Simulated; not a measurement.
# AlN: a point defect seen from the nuclei (Te on an N site)

Wanted: the field gradients around Te on an N site in AlN, cell charge +1, before and after the neighbours move. The cell is a supercell built from a structure deposited in the COD (the entry's cell lengths or inner coordinates differ somewhat from later room-temperature determinations). Planned: a single point, then a relaxation, then a check of grid with shift with symmetry.

The COD entry's cell or inner coordinates are ideal or old and differ from later refinements, so a difference from it is no clean test against experiment.

Method: DFT, PBE, plane-wave PAW, default files, scalar-relativistic, as far as a step names no other.

## Step 1: The system as given

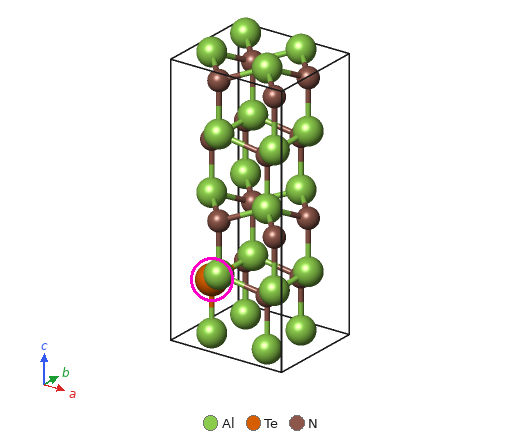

The starting structure, seen slightly off an axis (aluminium green, tellurium orange, nitrogen brown). Atoms on the faces are drawn again on the opposite ones. Atom 17 is ringed.

Structure file:

```cif
data_structure
_symmetry_space_group_name_H-M 'P3m1'
_symmetry_Int_Tables_number 156
_cell_length_a 6.2260
_cell_length_b 6.2260
_cell_length_c 9.9620
_cell_angle_alpha 90.000
_cell_angle_beta 90.000
_cell_angle_gamma 120.000
_cell_volume 334.42
loop_
_atom_site_label
_atom_site_type_symbol
_atom_site_symmetry_multiplicity
_atom_site_Wyckoff_symbol
_atom_site_fract_x
_atom_site_fract_y
_atom_site_fract_z
_atom_site_occupancy
Al1 Al 1 a 0.00000 0.00000 0.00000 1
Al2 Al 1 a 0.00000 0.00000 0.50000 1
Al3 Al 3 d 0.00000 0.50000 0.00000 1
Al4 Al 3 d 0.00000 0.50000 0.50000 1
Al5 Al 3 d 0.16667 0.83333 0.25000 1
Al6 Al 3 d 0.16667 0.83333 0.75000 1
Al7 Al 1 c 0.66667 0.33333 0.25000 1
Al8 Al 1 c 0.66667 0.33333 0.75000 1
Te1 Te 1 a 0.00000 0.00000 0.19000 1
N1 N 1 a 0.00000 0.00000 0.69000 1
N2 N 3 d 0.00000 0.50000 0.19000 1
N3 N 3 d 0.00000 0.50000 0.69000 1
N4 N 3 d 0.16667 0.83333 0.44000 1
N5 N 3 d 0.16667 0.83333 0.94000 1
N6 N 1 c 0.66667 0.33333 0.44000 1
N7 N 1 c 0.66667 0.33333 0.94000 1
```

Atom 17 of the input is the impurity.

## Step 2: Single point at the given positions

input.yaml reads:

```yaml
crystal:
  lattice:
    - [6.226, 0.0, 0.0]
    - [-3.113, 5.391874164, 0.0]
    - [0.0, 0.0, 9.962]
  atoms:
    - { symbol: Al, position: [0.1666666666, 0.3333333334, 0.0] }
    - { symbol: Al, position: [0.1666666666, 0.3333333334, 0.5] }
    - { symbol: Al, position: [0.1666666666, 0.8333333334, 0.0] }
    - { symbol: Al, position: [0.1666666666, 0.8333333334, 0.5] }
    - { symbol: Al, position: [0.6666666666, 0.3333333334, 0.0] }
    - { symbol: Al, position: [0.6666666666, 0.3333333334, 0.5] }
    - { symbol: Al, position: [0.6666666666, 0.8333333334, 0.0] }
    - { symbol: Al, position: [0.6666666666, 0.8333333334, 0.5] }
    - { symbol: Al, position: [0.3333333334, 0.1666666666, 0.25] }
    - { symbol: Al, position: [0.3333333334, 0.1666666666, 0.75] }
    - { symbol: Al, position: [0.3333333334, 0.6666666666, 0.25] }
    - { symbol: Al, position: [0.3333333334, 0.6666666666, 0.75] }
    - { symbol: Al, position: [0.8333333334, 0.1666666666, 0.25] }
    - { symbol: Al, position: [0.8333333334, 0.1666666666, 0.75] }
    - { symbol: Al, position: [0.8333333334, 0.6666666666, 0.25] }
    - { symbol: Al, position: [0.8333333334, 0.6666666666, 0.75] }
    - { symbol: Te, position: [0.1666666666, 0.3333333334, 0.19] }
    - { symbol: "N", position: [0.1666666666, 0.3333333334, 0.69] }
    - { symbol: "N", position: [0.1666666666, 0.8333333334, 0.19] }
    - { symbol: "N", position: [0.1666666666, 0.8333333334, 0.69] }
    - { symbol: "N", position: [0.6666666666, 0.3333333334, 0.19] }
    - { symbol: "N", position: [0.6666666666, 0.3333333334, 0.69] }
    - { symbol: "N", position: [0.6666666666, 0.8333333334, 0.19] }
    - { symbol: "N", position: [0.6666666666, 0.8333333334, 0.69] }
    - { symbol: "N", position: [0.3333333334, 0.1666666666, 0.44] }
    - { symbol: "N", position: [0.3333333334, 0.1666666666, 0.94] }
    - { symbol: "N", position: [0.3333333334, 0.6666666666, 0.44] }
    - { symbol: "N", position: [0.3333333334, 0.6666666666, 0.94] }
    - { symbol: "N", position: [0.8333333334, 0.1666666666, 0.44] }
    - { symbol: "N", position: [0.8333333334, 0.1666666666, 0.94] }
    - { symbol: "N", position: [0.8333333334, 0.6666666666, 0.44] }
    - { symbol: "N", position: [0.8333333334, 0.6666666666, 0.94] }
total_charge: 1
kpoints:
  mp_grid: { grid: [4, 4, 2] }
scf:
  occupations: { method: fermi_dirac, width: 0.01 }
hamiltonian:
  xc: pbe
  pseudopotentials: { kind: paw }
output:
  forces: true
  stress: true
  populations: true
  efg:
    quadrupole_moments_barn: { Al: 0.1466, "N": 0.02044 }
    contact_densities: true
  write_density: true
  write_potential: true
  elf: true
  volumetric_format: npy
```

Run with:

```sh
$ dft run input.yaml --threads 1 --pin off --max-ram 3072MiB --backend cpu --events-out ev --progress --plain --runs-dir out
```

The log of the run:

```text
Warning: RAYON_NUM_THREADS=1 ignored (pool sized by the plan → 1); use --threads N
Te: output.efg is read without spin–orbit coupling, which moves field gradients at and beside such atoms by some per cent and up to a factor of two; PAW files take it under magnetization.noncollinear and magnetization.spin_orbit
Engine: dft, aarch64-unknown-linux-gnu
Pseudopotentials: kind: paw
Pseudopotential: Al, paw, valence charge 3, recommended cutoff 420 eV (normal), Al.paw
Pseudopotential: Te, paw, valence charge 16, recommended cutoff 420 eV (normal), Te.paw
Pseudopotential: N, paw, valence charge 5, recommended cutoff 420 eV (normal), N.paw
Functional definition: PBE
  parameter kappa = 0.804
  parameter beta = 0.06672455060314922
  exchange = pbe_x(kappa = kappa, mu = beta*pi^2/3)
  correlation = pbe_c(beta = beta)
Crystal: 32 atoms, lattice volume = 334.422 Å³
Basis set: ecut = 420 eV, 6537 PW (Γ), exchange–correlation on 90×90×144 points (8 copies of the dense FFT grid, shifted against one another)
Bands: 101, of which v1, the nominal top of the filled ones, is band 69 counted from 1 (68 counted from 0)
Symmetry: 6 space group operations
Space group: P3m1 (ITA 156), of the structure as read, at distance tolerance 6.9e-5 Å
k-points: 8 of 32 (time reversal used)
Non-local potential: Al, projectors of the file, l = 0: 2, l = 1: 2, l = 2: 1
Non-local potential: Te, projectors of the file, l = 0: 2, l = 1: 2, l = 2: 2, l = 3: 2
Non-local potential: N, projectors of the file, l = 0: 2, l = 1: 2, l = 2: 1
PAW form: soft (Blöchl's): semilocal exchange-correlation on the pseudo side does not see the compensation charge
PAW one-centre angular grid: Al, 110 points (default); XC on 64 Gauss nodes
PAW one-centre angular grid: Te, 590 points (default); XC on 64 Gauss nodes
PAW one-centre angular grid: N, 110 points (default); XC on 64 Gauss nodes
Initial density: superposition of atomic densities (neutral atoms scaled as one to the charged cell's electrons: chi_scale 0, normalization atom), corrected by the library's trained network
Initial wavefunctions: pseudopotential atomic-orbital guess
Functional: x = pbe(κ = 0.804, μ = 0.2195149727645171), c = pbe(β = 0.06672455060314922)
SCF iter   1: F=—  HF=-21369.643485 eV  |F-HF|=—  |Δ(HF+E_count)|=         —  Δρ=1.20e-2  dr2=8.10e-1  ethr=1.77e-3  ⟨swp⟩=6.9  Hψ=3989  notcnv=0  defer=93
preconditioner: auto → Resta (q_TF=auto, 2.354 Å⁻¹)  ε∞=4.1  [insulator: Δε(μ)=3.781 eV  Ē_g=13.071 eV  σ=0.010 eV  W_gap=1.00  n_scr=72 (ndim 8)  ℏωp=23.0 eV  f_vac=0.000  D(μ)=0.00/eV (n_scr^D=0)  ε∞_Penn≈4.1]
SCF iter   2: F=—  HF=-21369.429661 eV  |F-HF|=—  |Δ(HF+E_count)|=   2.14e-1  Δρ=4.22e-3  dr2=1.09e-1  ethr=5.87e-4  ⟨swp⟩=2.8  Hψ=1334  notcnv=0  defer=214
SCF iter   3: F=—  HF=-21369.398047 eV  |F-HF|=—  |Δ(HF+E_count)|=   3.16e-2  Δρ=1.99e-3  dr2=2.43e-2  ethr=7.92e-5  ⟨swp⟩=3.2  Hψ=1073  notcnv=0  defer=214
SCF iter   4: F=—  HF=-21369.389752 eV  |F-HF|=—  |Δ(HF+E_count)|=   8.30e-3  Δρ=4.21e-4  dr2=5.72e-4  ethr=1.76e-5  ⟨swp⟩=3.0  Hψ=1447  notcnv=0  defer=214
SCF iter   5: F=—  HF=-21369.389718 eV  |F-HF|=—  |Δ(HF+E_count)|=   3.34e-5  Δρ=1.69e-4  dr2=8.50e-5  ethr=4.14e-7  ⟨swp⟩=2.0  Hψ=1137  notcnv=0  defer=214
SCF iter   6: F=—  HF=-21369.387824 eV  |F-HF|=—  |Δ(HF+E_count)|=   1.89e-3  Δρ=6.37e-5  dr2=1.31e-5  ethr=6.16e-8  ⟨swp⟩=2.0  Hψ=1093  notcnv=0  defer=214
SCF iter   7: F=—  HF=-21369.387823 eV  |F-HF|=—  |Δ(HF+E_count)|=   7.38e-7  Δρ=1.42e-5  dr2=6.11e-7  ethr=9.52e-9  ⟨swp⟩=2.0  Hψ=1028  notcnv=0  defer=214
SCF iter   8: F=-21369.387823 eV  HF=-21369.387823 eV  |F-HF|=2.75e-8  |Δ(HF+E_count)|=   3.24e-7  Δρ=5.23e-6  dr2=8.45e-8  ethr=7.25e-11  ⟨swp⟩=22.4  Hψ=8227  notcnv=0
SCF 1 converged in 8 iterations: F = -21369.387823 eV  dr2 = 8.45e-8
SCF converged after 8 iterations
Free energy (F): -21369.387823 eV
Harris-Foulkes:  -21369.387823 eV  (|F-HF|=2.75e-8)
Internal energy: -21369.387823 eV  (E = F + TS)
E sigma→0 (E₀):  -21369.387823 eV
Fermi energy:    9.913109 eV
--- Per-component energies (eV) ---
  E_band       = 54.385000
  E_kinetic    = 2624.498447
  E_local      = -5000.201464  (includes V_loc(G=0)·N_el)
  E_nonlocal   = 542.945787
  E_hartree    = 2190.791989
  E_xc         = -1699.513007
  E_vxc        = -1762.423241  (∫ρ·V_xc dr)
  E_paw        = -14059.246651  (= ΣΔE_a)
  E_vpaw       = -732.021338  (= ΣTr[D̂ρ^β])
  E_aug_tail   = 0.001263  (compensation charges beyond the density's cutoff)
  E_ewald      = -5968.664188
  E_smearing   = -0.000000  (= −TS)
  E_closure    = 0.000000  (closes the sum)
  E_deformation_potential = 18.203879  (in the stress; not in F)
  Σ components = -21369.387823   (vs F -21369.387823, Δ=0.00e0)
--- Forces (eV/Å), atoms counted from 1 ---
  atom   1  Al    -0.00000000    -0.00000000   -22.51716553
  atom   2  Al    -0.00000000    -0.00000000     1.18676495
  atom   3  Al    -0.11369780    -0.06564346    -0.76011617
  atom   4  Al    -0.16173444    -0.09337742     0.24997813
  atom   5  Al    -0.00000000     0.13128691    -0.76011617
  atom   6  Al    -0.00000000     0.18675485     0.24997813
  atom   7  Al     0.11369780    -0.06564346    -0.76011617
  atom   8  Al     0.16173444    -0.09337742     0.24997813
  atom   9  Al    18.01208104   -10.39927984     7.10212417
  atom  10  Al    -0.01416326     0.00817716    -0.48631302
  atom  11  Al     0.00000000    20.79855968     7.10212417
  atom  12  Al     0.00000000    -0.01635432    -0.48631302
  atom  13  Al   -18.01208104   -10.39927984     7.10212417
  atom  14  Al     0.01416326     0.00817716    -0.48631302
  atom  15  Al     0.00000000     0.00000000     0.38393264
  atom  16  Al     0.00000000     0.00000000    -0.34792093
  atom  17  Te     0.00000000     0.00000000     0.99829548
  atom  18  N     -0.00000000    -0.00000000     0.16203514
  atom  19  N      0.01443030     0.00833134     0.08302292
  atom  20  N      0.05491016     0.03170239     0.17363672
  atom  21  N     -0.00000000    -0.01666268     0.08302292
  atom  22  N     -0.00000000    -0.06340479     0.17363672
  atom  23  N     -0.01443030     0.00833134     0.08302292
  atom  24  N     -0.05491016     0.03170239     0.17363672
  atom  25  N     -0.13609987     0.07857729    -0.43119837
  atom  26  N     -0.12149290     0.07014396     0.68819484
  atom  27  N      0.00000000    -0.15715459    -0.43119837
  atom  28  N      0.00000000    -0.14028792     0.68819484
  atom  29  N      0.13609987     0.07857729    -0.43119837
  atom  30  N      0.12149290     0.07014396     0.68819484
  atom  31  N      0.00000000     0.00000000    -0.24591248
  atom  32  N      0.00000000     0.00000000     0.52164116
  max |Σ_I F_I| component: 3.42e-4 eV/Å
--- Stress (GPa, compression-positive) ---
       32.886563       0.000000       0.000000
        0.000000      32.886563       0.000000
        0.000000       0.000000      34.267300
  P = ⅓ Tr σ = 33.3468 GPa (333.468 kbar)
--- PAW observables at the nuclei: V_zz in 10²¹ V/m², potentials from the cell's mean, atoms counted from 1 ---
  atom   1  Al V_zz =    -3.013078   η = 0.0000   by run symmetry: allowed   C_q = -10.6807 MHz
            electrostatic potential = -1232.578082 V   contact ρ = 10084.236351 e/Å³
  atom   2  Al V_zz =    +0.037153   η = 0.0000   by run symmetry: allowed   C_q = +0.1317 MHz
            electrostatic potential = -1232.704411 V   contact ρ = 10081.590292 e/Å³
  atom   3  Al V_zz =    +0.520978   η = 0.2629   by run symmetry: allowed   C_q = +1.8467 MHz
            electrostatic potential = -1232.572769 V   contact ρ = 10081.430674 e/Å³
  atom   4  Al V_zz =    -0.142863   η = 0.2084   by run symmetry: allowed   C_q = -0.5064 MHz
            electrostatic potential = -1232.730871 V   contact ρ = 10081.400130 e/Å³
  atom   5  Al V_zz =    +0.520978   η = 0.2629   by run symmetry: allowed   C_q = +1.8467 MHz
            electrostatic potential = -1232.572769 V   contact ρ = 10081.430674 e/Å³
  atom   6  Al V_zz =    -0.142863   η = 0.2084   by run symmetry: allowed   C_q = -0.5064 MHz
            electrostatic potential = -1232.730871 V   contact ρ = 10081.400131 e/Å³
  atom   7  Al V_zz =    +0.520978   η = 0.2629   by run symmetry: allowed   C_q = +1.8467 MHz
            electrostatic potential = -1232.572769 V   contact ρ = 10081.430674 e/Å³
  atom   8  Al V_zz =    -0.142863   η = 0.2084   by run symmetry: allowed   C_q = -0.5064 MHz
            electrostatic potential = -1232.730871 V   contact ρ = 10081.400130 e/Å³
  atom   9  Al V_zz =    -3.486373   η = 0.0534   by run symmetry: allowed   C_q = -12.3584 MHz
            electrostatic potential = -1232.372663 V   contact ρ = 10084.369656 e/Å³
  atom  10  Al V_zz =    +0.643168   η = 0.0041   by run symmetry: allowed   C_q = +2.2799 MHz
            electrostatic potential = -1232.906110 V   contact ρ = 10081.426761 e/Å³
  atom  11  Al V_zz =    -3.486373   η = 0.0534   by run symmetry: allowed   C_q = -12.3584 MHz
            electrostatic potential = -1232.372663 V   contact ρ = 10084.369666 e/Å³
  atom  12  Al V_zz =    +0.643168   η = 0.0041   by run symmetry: allowed   C_q = +2.2799 MHz
            electrostatic potential = -1232.906110 V   contact ρ = 10081.426761 e/Å³
  atom  13  Al V_zz =    -3.486373   η = 0.0534   by run symmetry: allowed   C_q = -12.3584 MHz
            electrostatic potential = -1232.372663 V   contact ρ = 10084.369656 e/Å³
  atom  14  Al V_zz =    +0.643168   η = 0.0041   by run symmetry: allowed   C_q = +2.2799 MHz
            electrostatic potential = -1232.906110 V   contact ρ = 10081.426761 e/Å³
  atom  15  Al V_zz =    -0.140819   η = 0.0000   by run symmetry: allowed   C_q = -0.4992 MHz
            electrostatic potential = -1232.392283 V   contact ρ = 10081.458381 e/Å³
  atom  16  Al V_zz =    +0.434629   η = 0.0000   by run symmetry: allowed   C_q = +1.5407 MHz
            electrostatic potential = -1232.965879 V   contact ρ = 10081.419719 e/Å³
  atom  17  Te V_zz =    -1.903511   η = 0.0000   by run symmetry: allowed
            electrostatic potential = -8647.232390 V   contact ρ = 1468731.918682 e/Å³
  atom  18  N  V_zz =    +0.233035   η = 0.0000   by run symmetry: allowed   C_q = +0.1152 MHz
            electrostatic potential = -518.258155 V   contact ρ = 1412.623188 e/Å³
  atom  19  N  V_zz =    +0.825971   η = 0.5052   by run symmetry: allowed   C_q = +0.4082 MHz
            electrostatic potential = -517.501565 V   contact ρ = 1412.749483 e/Å³
  atom  20  N  V_zz =    +0.250568   η = 0.2156   by run symmetry: allowed   C_q = +0.1238 MHz
            electrostatic potential = -518.263475 V   contact ρ = 1412.637198 e/Å³
  atom  21  N  V_zz =    +0.825971   η = 0.5052   by run symmetry: allowed   C_q = +0.4082 MHz
            electrostatic potential = -517.501565 V   contact ρ = 1412.749483 e/Å³
  atom  22  N  V_zz =    +0.250568   η = 0.2156   by run symmetry: allowed   C_q = +0.1238 MHz
            electrostatic potential = -518.263475 V   contact ρ = 1412.637198 e/Å³
  atom  23  N  V_zz =    +0.825971   η = 0.5052   by run symmetry: allowed   C_q = +0.4082 MHz
            electrostatic potential = -517.501565 V   contact ρ = 1412.749483 e/Å³
  atom  24  N  V_zz =    +0.250568   η = 0.2156   by run symmetry: allowed   C_q = +0.1238 MHz
            electrostatic potential = -518.263475 V   contact ρ = 1412.637198 e/Å³
  atom  25  N  V_zz =    +0.437037   η = 0.0099   by run symmetry: allowed   C_q = +0.2160 MHz
            electrostatic potential = -517.870532 V   contact ρ = 1412.729770 e/Å³
  atom  26  N  V_zz =    +0.383710   η = 0.4698   by run symmetry: allowed   C_q = +0.1896 MHz
            electrostatic potential = -517.842994 V   contact ρ = 1412.781862 e/Å³
  atom  27  N  V_zz =    +0.437037   η = 0.0099   by run symmetry: allowed   C_q = +0.2160 MHz
            electrostatic potential = -517.870532 V   contact ρ = 1412.729770 e/Å³
  atom  28  N  V_zz =    +0.383710   η = 0.4698   by run symmetry: allowed   C_q = +0.1896 MHz
            electrostatic potential = -517.842994 V   contact ρ = 1412.781862 e/Å³
  atom  29  N  V_zz =    +0.437037   η = 0.0099   by run symmetry: allowed   C_q = +0.2160 MHz
            electrostatic potential = -517.870532 V   contact ρ = 1412.729770 e/Å³
  atom  30  N  V_zz =    +0.383710   η = 0.4698   by run symmetry: allowed   C_q = +0.1896 MHz
            electrostatic potential = -517.842994 V   contact ρ = 1412.781862 e/Å³
  atom  31  N  V_zz =    -0.028698   η = 0.0000   by run symmetry: allowed   C_q = -0.0142 MHz
            electrostatic potential = -518.063510 V   contact ρ = 1412.636069 e/Å³
  atom  32  N  V_zz =    -0.064861   η = 0.0000   by run symmetry: allowed   C_q = -0.0321 MHz
            electrostatic potential = -518.036334 V   contact ρ = 1412.665009 e/Å³
--- Band table (eV; the first three rows and the last of 8) ---
  k-point 0: bands = ["-30.4806", "-30.4806", "-30.4750", "-30.2971", "-30.2971", "-8.0450", "-6.2662", "-6.1420", "-5.5740", "-5.2588", "-5.2588", "-4.7945", "-4.7143", "-4.7143", "-4.6950", "-4.6950", "-4.5654", "-4.5236", "-4.1449", "-4.1449", "-4.0880", "0.4062", "0.4062", "0.8112", "2.4167", "2.4235", "2.6357", "2.6357", "2.9743", "2.9849", "2.9849", "3.9802", "3.9802", "4.1004", "4.1693", "4.7182", "4.7182", "4.8803", "4.9555", "5.7247", "5.7377", "5.7377", "6.2129", "6.2129", "6.2443", "6.6678", "6.6678", "6.6910", "6.7256", "6.7256", "6.7394", "6.7752", "6.7752", "6.9362", "6.9369", "6.9369", "6.9654", "7.1121", "7.1121", "7.6038", "7.6450", "7.6450", "7.6728", "7.6728", "7.7116", "7.7116", "8.2012", "8.2012", "8.2419", "11.6913", "11.6913", "12.5260", "12.5260", "12.6334", "12.9537", "13.5787", "13.9023", "13.9927", "13.9927", "14.0711", "14.0711", "14.3037", "14.6317", "14.8942", "15.0503", "15.7276", "15.7276", "16.4115", "16.6989", "16.6989", "17.0875", "17.1548", "17.1548", "17.4735", "18.1212", "18.1212", "18.1470", "18.2269", "18.2269", "18.2794", "18.6794"]
[... 3 lines left out ...]
--- Löwdin populations: 32 sites ---
  site symbol       q [e]
     0     Al      2.0687
     1     Al      1.9094
     2     Al      1.9018
     3     Al      1.8779
     4     Al      1.9018
     5     Al      1.8779
     6     Al      1.9018
     7     Al      1.8779
     8     Al      2.0530
     9     Al      1.8825
    10     Al      2.0530
    11     Al      1.8825
    12     Al      2.0530
    13     Al      1.8825
    14     Al      1.9035
    15     Al      1.8824
    16     Te     15.7751
    17      N      6.0166
    18      N      6.0147
    19      N      6.0158
    20      N      6.0147
    21      N      6.0158
    22      N      6.0147
    23      N      6.0158
    24      N      6.0157
    25      N      6.0116
    26      N      6.0157
    27      N      6.0116
    28      N      6.0157
    29      N      6.0116
    30      N      6.0191
    31      N      6.0167
  spilling = 0.007895 (of n_electrons = 138.000000)
```

It took 44 s on 1 thread of Arm Neoverse V1, shared host; peak memory 0.66 GiB.

The run ends with gap on the mesh 3.35 eV, largest force 22.517 eV/Å, pressure 33.3 GPa.

The printed gradients, by site: 11 of 16, those nearest the defect, the farthest of each element and the two largest gradients.

| site | atoms | distance from the defect (Å) | V_zz (10²¹ V/m²) | η | C_Q (MHz) |
| --- | --- | --- | --- | --- | --- |
| Te | 17 | 0.00 | -1.90 | 0.00 | – |
| Al1 | 1 | 1.89 | -3.01 | 0.00 | -10.7 (²⁷Al) |
| Al9 | 9, 11, 13 | 1.89 | -3.49 | 0.05 | -12.4 (²⁷Al) |
| N25 | 25, 27, 29 | 3.07 | 0.44 | 0.01 | 0.216 (¹⁴N) |
| N26 | 26, 28, 30 | 3.07 | 0.38 | 0.47 | 0.190 (¹⁴N) |
| Al2 | 2 | 3.09 | 0.037 | 0.00 | 0.132 (²⁷Al) |
| N19 | 19, 21, 23 | 3.11 | 0.83 | 0.51 | 0.408 (¹⁴N) |
| Al3 | 3, 5, 7 | 3.64 | 0.52 | 0.26 | 1.85 (²⁷Al) |
| Al15 | 15 | 3.64 | -0.14 | 0.00 | -0.499 (²⁷Al) |
| Al16 | 16 | 5.67 | 0.43 | 0.00 | 1.54 (²⁷Al) |
| N20 | 20, 22, 24 | 5.87 | 0.25 | 0.22 | 0.124 (¹⁴N) |

C_Q = eQV_zz/h, which is 24.18 MHz for Q = 1 b and V_zz = 10²¹ V/m²; η = (V_xx − V_yy)/V_zz. Quadrupole moments are those of Pyykkö's year-2017 table. A dash under C_Q marks elements without a common quadrupolar isotope.

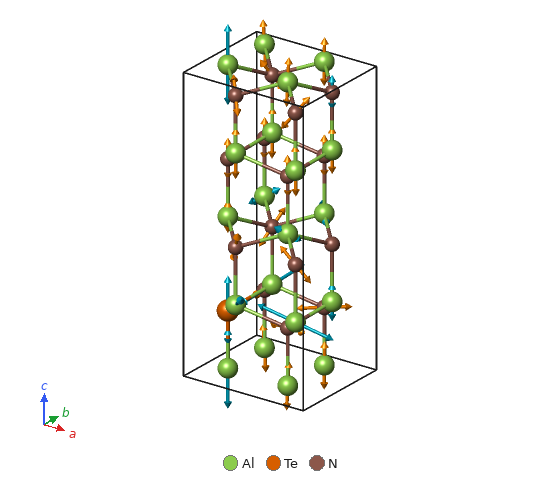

Principal axis of V_zz at each atom with a gradient: orange where V_zz is positive, teal where negative; longer for larger size.

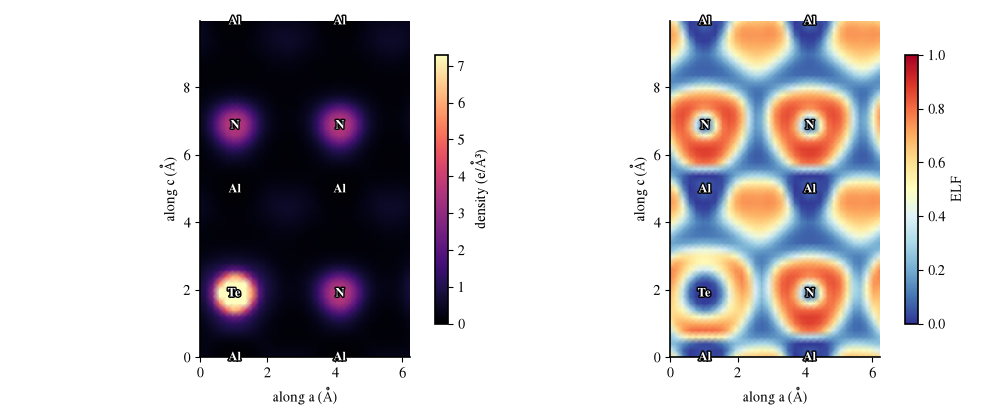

Density (left) and ELF (right) in a lattice plane of the grid's cell (edges 6.23 and 9.96 Å, at 0.333 of the third edge), which holds Al and Te and N. Only atoms in the plane are labelled; the density scale stops at 7.30 e/Å³. Both are smooth fields of the valence electrons: close to the nuclei they are not physical.

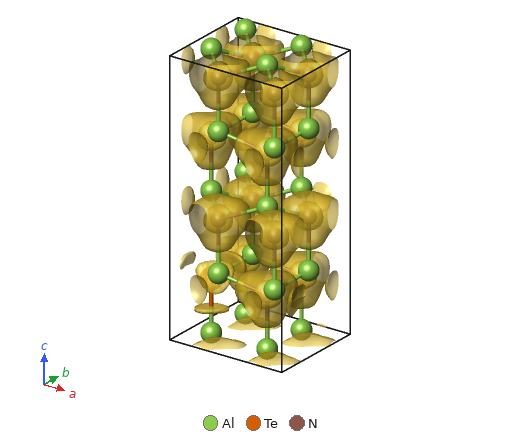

Surface of ELF = 0.75, drawn in one cell.

Outside the cores ELF peaks at 0.89 on the N–Al line, 0.8 Å from N; 0.81 on the Al–Te line, 0.8 Å from Al; 0.78 beside Al, off the lines to its neighbours, 0.9 Å from Al.

(Part 1 of 3 ends here.)
